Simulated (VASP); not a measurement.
# Structure of FeGe

FeGe in the hexagonal space group P6/mmm, with a = 5.213 Å and c = 4.321 Å. Cell and atoms were relaxed with PBE+U in VASP.

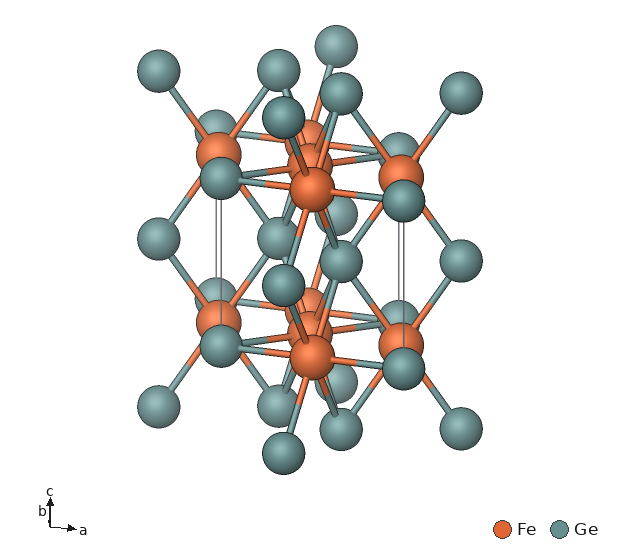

Atoms beyond the cell are drawn where they complete the neighbours of those inside.

## Exercises

1. How many Ge atoms surround each Fe, and how far away?
2. And seen from Ge: to which atoms is it bound?
3. Which formula do these two numbers give?

## Answers

1. Six Ge, 2.61–2.63 Å away.
2. To six Fe.
3. Each Fe has 6 bonds to Ge and each Ge has 6 to Fe, so there is 6/6 = 1 Ge for each Fe: FeGe.

Measured cost: 2 min on 4 MPI ranks of Intel Xeon 6975P-C (Granite Rapids), shared host (VASP, cell relaxation, PBE+U, spin-polarised, FeGe, 6 atoms, k-mesh 8×8×10, cutoff 450 eV).
